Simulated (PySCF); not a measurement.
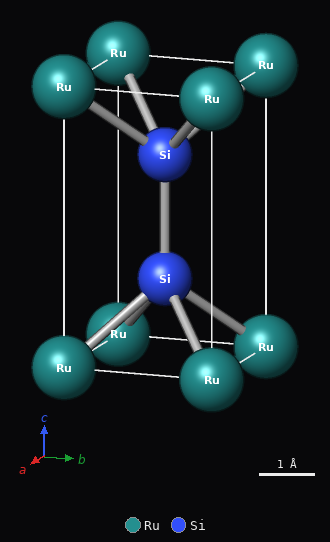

The input geometry (ball-and-stick view of the cell of the calculation, seen slightly off an axis). An atom can appear more than once, as a periodic image. Near neighbours in the periodic cell (some may lie outside the picture): Ru has 8 Si at 2.51 Å; Si has 4 Ru at 2.51 Å and 1 Si at 2.33 Å.

RuSi$_{2}$: density-of-states run (part 1 of 2)

The run: density-of-states run of RuSi$_{2}$ (P4/mmm, 3 atoms in the cell). Method and program: Kohn-Sham DFT of a periodic cell in Gaussian orbitals, PBEsol, DZVP-MOLOPT-SR/GTH-PBE, no spin polarisation (PySCF 2.14.0).

The structure derives from a Materials Project entry.

Log
```
Discarded 0 diffused primitive functions, 0 contracted functions
time reversal: False
k-points in IBZ                         weights
  0:  0.000000,  0.000000,  0.000000    1/405
  1:  0.000000,  0.000000,  0.600000    2/405
  2:  0.000000,  0.000000,  0.800000    2/405
  3:  0.555556,  0.000000,  0.000000    4/405
  4:  0.555556,  0.000000,  0.600000    8/405
  5:  0.555556,  0.000000,  0.800000    8/405
  6:  0.555556,  0.555556,  0.000000    4/405
  7:  0.555556,  0.555556,  0.600000    8/405
  8:  0.555556,  0.555556,  0.800000    8/405
  9:  0.666667,  0.000000,  0.000000    4/405
 10:  0.666667,  0.000000,  0.600000    8/405
 11:  0.666667,  0.000000,  0.800000    8/405
 12:  0.666667,  0.555556,  0.000000    8/405
 13:  0.666667,  0.555556,  0.600000    16/405
 14:  0.666667,  0.555556,  0.800000    16/405
 15:  0.666667,  0.666667,  0.000000    4/405
 16:  0.666667,  0.666667,  0.600000    8/405
 17:  0.666667,  0.666667,  0.800000    8/405
 18:  0.777778,  0.000000,  0.000000    4/405
 19:  0.777778,  0.000000,  0.600000    8/405
 20:  0.777778,  0.000000,  0.800000    8/405
 21:  0.777778,  0.555556,  0.000000    8/405
 22:  0.777778,  0.555556,  0.600000    16/405
 23:  0.777778,  0.555556,  0.800000    16/405
 24:  0.777778,  0.666667,  0.000000    8/405
 25:  0.777778,  0.666667,  0.600000    16/405
 26:  0.777778,  0.666667,  0.800000    16/405
 27:  0.777778,  0.777778,  0.000000    4/405
 28:  0.777778,  0.777778,  0.600000    8/405
 29:  0.777778,  0.777778,  0.800000    8/405
 30:  0.888889,  0.000000,  0.000000    4/405
 31:  0.888889,  0.000000,  0.600000    8/405
 32:  0.888889,  0.000000,  0.800000    8/405
 33:  0.888889,  0.555556,  0.000000    8/405
 34:  0.888889,  0.555556,  0.600000    16/405
 35:  0.888889,  0.555556,  0.800000    16/405
 36:  0.888889,  0.666667,  0.000000    8/405
 37:  0.888889,  0.666667,  0.600000    16/405
 38:  0.888889,  0.666667,  0.800000    16/405
 39:  0.888889,  0.777778,  0.000000    8/405
 40:  0.888889,  0.777778,  0.600000    16/405
 41:  0.888889,  0.777778,  0.800000    16/405
 42:  0.888889,  0.888889,  0.000000    4/405
 43:  0.888889,  0.888889,  0.600000    8/405
 44:  0.888889,  0.888889,  0.800000    8/405

******** <class 'pyscf.pbc.scf.smearing.SmearingKsymAdaptedKRKS'> ********
method = SmearingKsymAdaptedKRKS
initial guess = minao
damping factor = 0
level_shift factor = 0
DIIS = <class 'pyscf.scf.diis.CDIIS'>
diis_start_cycle = 1
diis_space = 8
diis_damp = 0
SCF conv_tol = 1e-07
SCF conv_tol_grad = None
SCF max_cycles = 60
direct_scf = True
direct_scf_tol = 1e-13

******** PBC SCF flags ********
N kpts (BZ) = 405
N kpts (IBZ) = 45
Exchange divergence treatment (exxdiv) = ewald
    madelung (= occupied orbital energy shift) = 0.05756823215826648
    Total energy shift due to Ewald probe charge = -1/2 * Nelec*madelung = -0.690818785899
DF object = <pyscf.pbc.df.fft.FFTDF object>
XC functionals = pbesol
small_rho_cutoff = 0
Uniform grid, mesh = [25 25 43]
Set gradient conv threshold to 0.000316228
nelec by numeric integration = 24.00000000000769
init E= -102.109095379067
    sigma = 0.00183747  Optimized mu = 0.608909810311  entropy = 0.278340241287
nelec by numeric integration = 24.00000001337009
    Total E(T) = -101.154976890096  Free energy = -101.155488331939  E0 = -101.155232611017
cycle= 1 E= -101.154976890096  delta_E= 0.954  |g|= 14.8  |ddm|= 32.9
    sigma = 0.00183747  Optimized mu = 0.404987512112  entropy = 0.0648413549018
nelec by numeric integration = 23.99999996922083
    Total E(T) = -92.993090769277  Free energy = -92.9932099133214  E0 = -92.9931503412992
cycle= 2 E= -92.993090769277  delta_E= 8.16  |g|= 38.4  |ddm|= 70.3
    sigma = 0.00183747  Optimized mu = 0.54985872255  entropy = 0.134274419639
nelec by numeric integration = 24.00000000366772
    Total E(T) = -102.484727787052  Free energy = -102.484974512269  E0 = -102.48485114966
cycle= 3 E= -102.484727787052  delta_E= -9.49  |g|= 2.14  |ddm|= 65.3
    sigma = 0.00183747  Optimized mu = 0.530341465334  entropy = 0.174784437784
nelec by numeric integration = 24.000000001758284
    Total E(T) = -102.452860542948  Free energy = -102.453181704109  E0 = -102.453021123529
cycle= 4 E= -102.452860542948  delta_E= 0.0319  |g|=  3.2  |ddm|= 11.4
    sigma = 0.00183747  Optimized mu = 0.536450925438  entropy = 0.137623384915
nelec by numeric integration = 24.000000003390742
    Total E(T) = -102.515044278303  Free energy = -102.515297157144  E0 = -102.515170717723
cycle= 5 E= -102.515044278303  delta_E= -0.0622  |g|= 0.625  |ddm|= 7.57
    sigma = 0.00183747  Optimized mu = 0.534767265941  entropy = 0.144642927995
nelec by numeric integration = 24.00000000338517
    Total E(T) = -102.51695905083  Free energy = -102.51722482787  E0 = -102.51709193935
cycle= 6 E= -102.51695905083  delta_E= -0.00191  |g|= 0.286  |ddm|= 0.535
    sigma = 0.00183747  Optimized mu = 0.533785219339  entropy = 0.150227417363
nelec by numeric integration = 24.00000000331828
    Total E(T) = -102.5174174082  Free energy = -102.517693446573  E0 = -102.517555427386
cycle= 7 E= -102.5174174082  delta_E= -0.000458  |g|= 0.0321  |ddm|= 0.484
    sigma = 0.00183747  Optimized mu = 0.533752092236  entropy = 0.150350135731
nelec by numeric integration = 24.00000000331492
    Total E(T) = -102.517423262223  Free energy = -102.517699526087  E0 = -102.517561394155
cycle= 8 E= -102.517423262223  delta_E= -5.85e-06  |g|= 0.00198  |ddm|= 0.0453
    sigma = 0.00183747  Optimized mu = 0.533743899947  entropy = 0.150412132421
nelec by numeric integration = 24.00000000331433
    Total E(T) = -102.517423175319  Free energy = -102.5176995531  E0 = -102.51756136421
cycle= 9 E= -102.517423175319  delta_E= 8.69e-08  |g|= 0.000234  |ddm|= 0.00653
    sigma = 0.00183747  Optimized mu = 0.533748977508  entropy = 0.15038730901
nelec by numeric integration = 24.00000000331482
    Total E(T) = -102.517423213556  Free energy = -102.517699545725  E0 = -102.51756137964
Extra cycle  E= -102.517423213556  delta_E= -3.82e-08  |g|= 0.00113  |ddm|= 0.00261
converged SCF energy = -102.517423213556
levels (eV)
k  0.0000  0.0000  0.0000   -61.492 -28.633 -28.633 -28.576 1.478 6.222 6.765 9.459 12.266 12.266 12.474 13.693 17.785 17.785 20.823 22.404 22.431
k  0.0000  0.0000  0.6000   -61.492 -28.633 -28.633 -28.576 2.352 3.424 9.471 9.487 12.188 12.188 12.490 13.694 18.371 18.860 18.860 20.620 20.620
k  0.0000  0.0000  0.8000   -61.492 -28.633 -28.633 -28.576 1.700 4.817 8.222 9.464 12.236 12.236 12.482 13.693 18.086 18.086 19.735 21.272 22.164
k  0.5556  0.0000  0.0000   -61.468 -28.942 -28.605 -28.539 4.582 6.574 7.283 9.832 10.804 11.462 11.506 12.925 14.960 16.553 17.944 21.253 21.787
k  0.5556  0.0000  0.6000   -61.468 -28.942 -28.605 -28.540 4.725 6.181 8.001 9.205 10.686 11.185 11.473 12.901 15.629 16.777 19.305 20.428 20.910
k  0.5556  0.0000  0.8000   -61.468 -28.942 -28.605 -28.539 4.632 6.401 7.524 9.739 10.687 11.316 11.467 12.916 15.335 16.529 18.495 20.823 21.257
k  0.5556  0.5556  0.0000   -61.445 -28.901 -28.900 -28.506 5.449 8.642 8.945 9.404 10.484 10.882 12.302 13.214 14.922 17.370 17.809 18.435 18.522
k  0.5556  0.5556  0.6000   -61.445 -28.901 -28.901 -28.505 5.781 7.603 8.475 9.583 11.135 11.648 12.614 14.522 14.999 15.520 16.077 17.504 18.242
k  0.5556  0.5556  0.8000   -61.445 -28.901 -28.900 -28.505 5.558 8.146 8.723 9.759 10.661 10.930 12.388 14.188 14.931 15.901 16.890 17.811 19.278
k  0.6667  0.0000  0.0000   -61.473 -28.873 -28.611 -28.548 3.408 6.521 8.470 8.931 11.411 11.494 11.844 12.760 14.734 17.539 18.871 20.269 22.170
k  0.6667  0.0000  0.6000   -61.473 -28.873 -28.611 -28.548 4.021 5.064 9.184 9.530 10.861 11.613 11.857 12.721 15.406 17.034 18.430 20.400 22.416
k  0.6667  0.0000  0.8000   -61.473 -28.873 -28.611 -28.548 3.576 5.942 8.857 9.150 11.208 11.468 11.849 12.745 15.134 16.932 19.392 20.322 21.536
k  0.6667  0.5556  0.0000   -61.450 -28.910 -28.834 -28.513 5.322 7.973 8.698 9.302 9.612 11.914 12.400 14.337 14.563 16.325 16.842 18.363 19.173
k  0.6667  0.5556  0.6000   -61.450 -28.910 -28.835 -28.513 5.827 6.614 8.679 10.064 10.437 11.463 12.500 13.611 15.115 15.658 16.953 18.838 19.537
k  0.6667  0.5556  0.8000   -61.450 -28.910 -28.835 -28.513 5.458 7.366 8.851 9.453 10.048 11.663 12.389 14.416 15.029 15.384 16.795 18.486 19.390
k  0.6667  0.6667  0.0000   -61.455 -28.846 -28.841 -28.521 4.783 7.606 8.432 9.526 10.519 11.140 12.305 14.193 14.841 16.031 16.598 19.435 19.881
k  0.6667  0.6667  0.6000   -61.455 -28.846 -28.841 -28.521 5.383 6.097 9.105 9.759 10.949 11.108 12.443 13.415 15.097 16.301 16.732 18.318 19.622
k  0.6667  0.6667  0.8000   -61.455 -28.846 -28.841 -28.521 4.937 6.955 9.046 9.325 10.786 11.096 12.340 14.405 14.460 15.534 17.908 17.933 20.059
k  0.7778  0.0000  0.0000   -61.482 -28.766 -28.621 -28.561 2.374 6.402 7.669 9.568 11.699 12.023 12.527 12.529 14.959 19.142 19.143 20.781 21.909
k  0.7778  0.0000  0.6000   -61.482 -28.766 -28.621 -28.561 3.180 4.170 9.644 9.888 10.722 12.467 12.544 12.737 16.069 17.190 18.370 20.084 21.254
k  0.7778  0.0000  0.8000   -61.482 -28.766 -28.621 -28.561 2.579 5.405 8.676 9.609 11.365 12.264 12.499 12.540 15.347 18.151 19.398 20.106 22.393
k  0.7778  0.5556  0.0000   -61.458 -28.924 -28.732 -28.525 5.018 7.242 8.160 9.168 9.992 11.469 12.445 14.771 14.796 15.793 17.357 18.234 19.561
k  0.7778  0.5556  0.6000   -61.458 -28.924 -28.732 -28.525 5.420 6.257 8.714 9.296 10.507 11.427 11.914 13.074 15.556 16.546 17.800 19.270 20.254
k  0.7778  0.5556  0.8000   -61.458 -28.924 -28.732 -28.525 5.132 6.850 8.314 9.644 9.787 11.584 12.133 13.883 15.394 16.086 17.316 19.011 19.582
k  0.7778  0.6667  0.0000   -61.463 -28.857 -28.740 -28.533 4.096 7.073 8.602 9.636 10.125 11.546 11.870 14.199 14.489 16.973 16.991 19.787 19.849
k  0.7778  0.6667  0.6000   -61.464 -28.857 -28.740 -28.533 4.699 5.621 9.397 9.779 10.551 11.218 12.038 13.306 15.607 16.775 17.200 18.969 19.220
k  0.7778  0.6667  0.8000   -61.463 -28.857 -28.740 -28.533 4.258 6.488 9.008 9.881 10.022 11.503 11.927 13.732 15.072 16.396 17.470 19.100 20.976
k  0.7778  0.7778  0.0000   -61.472 -28.755 -28.748 -28.546 3.189 6.774 8.299 10.147 10.567 11.151 12.302 13.548 14.726 16.731 18.642 19.981 22.027
k  0.7778  0.7778  0.6000   -61.472 -28.755 -28.748 -28.545 3.917 4.885 10.106 10.208 10.350 11.094 11.839 13.930 16.033 17.263 17.377 18.086 19.044
k  0.7778  0.7778  0.8000   -61.472 -28.755 -28.748 -28.546 3.378 5.974 9.089 10.161 10.490 11.196 12.166 13.613 15.083 16.841 18.447 18.921 20.939
k  0.8889  0.0000  0.0000   -61.489 -28.671 -28.630 -28.572 1.708 6.273 7.003 9.544 12.070 12.337 12.422 13.303 16.435 18.204 20.917 21.187 22.496
k  0.8889  0.0000  0.6000   -61.489 -28.671 -28.630 -28.572 2.570 3.612 9.550 9.650 11.414 12.264 13.006 13.313 17.531 18.308 18.727 19.306 20.740
k  0.8889  0.0000  0.8000   -61.489 -28.671 -28.630 -28.572 1.926 4.976 8.349 9.554 11.825 12.309 12.645 13.307 16.736 18.501 19.795 20.098 22.251
k  0.8889  0.5556  0.0000   -61.465 -28.937 -28.641 -28.535 4.706 6.746 7.530 9.568 10.825 10.881 11.971 13.634 14.930 16.422 18.033 19.105 20.924
k  0.8889  0.5556  0.6000   -61.465 -28.937 -28.641 -28.535 4.909 6.218 8.213 9.217 10.595 11.255 11.578 12.888 15.626 17.097 18.805 19.484 20.935
k  0.8889  0.5556  0.8000   -61.465 -28.937 -28.641 -28.535 4.774 6.530 7.739 9.705 10.339 11.208 11.830 13.250 15.374 16.503 18.646 19.220 20.512
k  0.8889  0.6667  0.0000   -61.471 -28.868 -28.648 -28.544 3.590 6.667 8.718 8.910 10.938 11.522 11.756 13.317 14.740 17.505 18.470 19.257 21.096
k  0.8889  0.6667  0.6000   -61.471 -28.868 -28.648 -28.544 4.198 5.222 9.308 9.631 10.703 11.419 11.836 12.943 15.538 17.160 18.608 18.773 20.836
k  0.8889  0.6667  0.8000   -61.471 -28.868 -28.648 -28.544 3.756 6.094 9.019 9.237 10.753 11.544 11.779 13.095 15.258 16.889 18.530 20.059 20.794
k  0.8889  0.7778  0.0000   -61.479 -28.762 -28.658 -28.556 2.585 6.506 7.862 9.736 11.233 11.858 12.336 12.929 15.065 17.707 19.235 21.248 21.372
Mulliken charges [-0.09587  0.04793  0.04793]

WARN: Occupied band above Fermi level:
k=202, mo_e=[-2.258053 -1.062106 -1.062074 -1.047529  0.212433  0.279397  0.311467
  0.35218   0.409213  0.428045  0.463541  0.533659  0.551204  0.570336
  0.590823  0.643265  0.670383  0.734112  0.79855   0.861103  0.896662
  1.001859  1.01334   1.241162  1.382826  1.404936  1.427733  1.469849
  1.496465  1.498444  1.674464  1.708797  1.738285  1.775547  1.836069
  1.920405  1.941492  1.964404  1.98218   2.005657  2.047467  2.065262
  2.258272  2.282744  2.346974  2.373976  2.472958  2.615507  3.063367
  3.265746  3.733575  3.76364 ], mo_occ=[2.       2.       2.       2.       2.       2.       2.       2.
 2.       2.       2.       1.024555 0.00015  0.       0.       0.
 0.       0.       0.       0.       0.       0.       0.       0.
 0.       0.       0.       0.       0.       0.       0.       0.
 0.       0.       0.       0.       0.       0.       0.       0.
 0.       0.       0.       0.       0.       0.       0.       0.
 0.       0.       0.       0.      ]

WARN: Occupied band above Fermi level:
k=203, mo_e=[-2.258053 -1.062106 -1.062074 -1.047529  0.212433  0.279397  0.311467
  0.35218   0.409213  0.428045  0.463541  0.533659  0.551204  0.570336
  0.590823  0.643265  0.670383  0.734112  0.79855   0.861103  0.896662
  1.001859  1.01334   1.241162  1.382826  1.404936  1.427733  1.469849
  1.496465  1.498444  1.674464  1.708797  1.738285  1.775547  1.836069
  1.920405  1.941492  1.964404  1.98218   2.005657  2.047467  2.065262
  2.258272  2.282744  2.346974  2.373976  2.472958  2.615507  3.063367
  3.265746  3.733575  3.76364 ], mo_occ=[2.       2.       2.       2.       2.       2.       2.       2.
 2.       2.       2.       1.024555 0.00015  0.       0.       0.
 0.       0.       0.       0.       0.       0.       0.       0.
 0.       0.       0.       0.       0.       0.       0.       0.
 0.       0.       0.       0.       0.       0.       0.       0.
 0.       0.       0.       0.       0.       0.       0.       0.
 0.       0.       0.       0.      ]
```

Cost: the PySCF run behind this (3 atoms in its input) took 2 min of wall time on 4 threads of Intel Xeon at 2.5 GHz (Skylake/Cascade Lake). The host was shared with other jobs.
